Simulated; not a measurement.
# How the atoms of Ca₂Si vibrate

Ca₂Si, cubic, space group Fm3̄m (No. 225), with a = 7.001 Å. Drawn are two of the zone-centre modes. The arrows give direction and relative size of each atom's displacement. Modes computed with LDA by linear response (a plane-wave cutoff of 980 eV and 8 × 8 × 8 k-points).

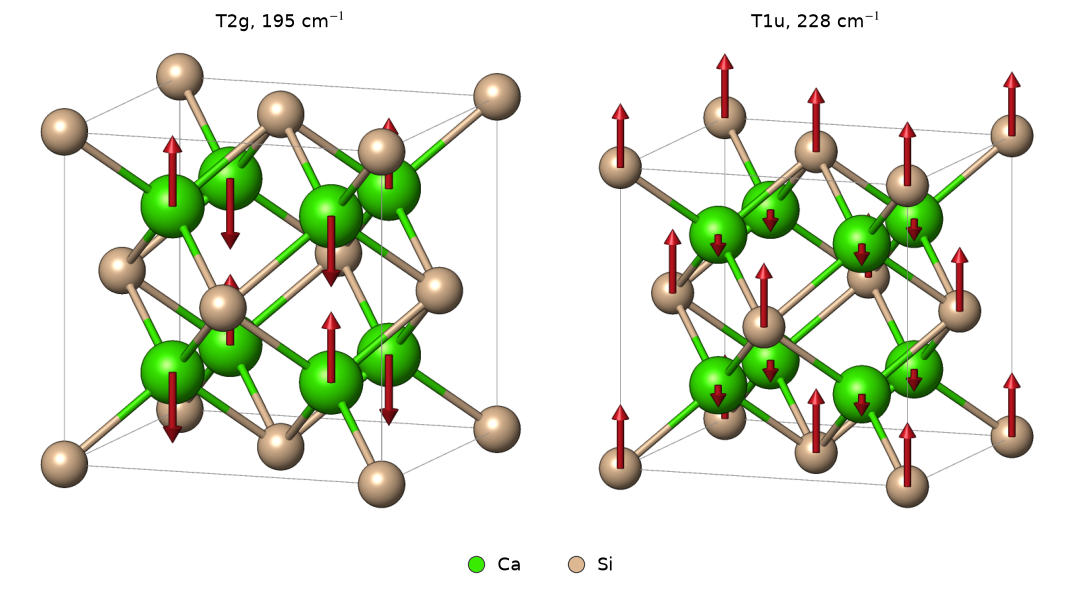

- The T2g mode at 195 cm⁻¹ is threefold, so the motion can also point elsewhere; in it only Ca atoms move. It absorbs no infrared light.
- The T1u mode at 228 cm⁻¹ is threefold, so the motion can also point elsewhere; in it Si has 74 % of the kinetic energy. It absorbs infrared light.
- The electric field that a polar vibration sets up near the zone centre splits off a longitudinal mode at a higher frequency, which isn't drawn here.

The structure is taken as given: this run doesn't tell whether it is the form that the compound takes at room conditions.

Run time: 76 s on 4 threads of Arm Neoverse V1, shared host (DFPT phonons, LDA, Ca2Si, 3 atoms, k-mesh 8×8×8, cutoff 979.6 eV).
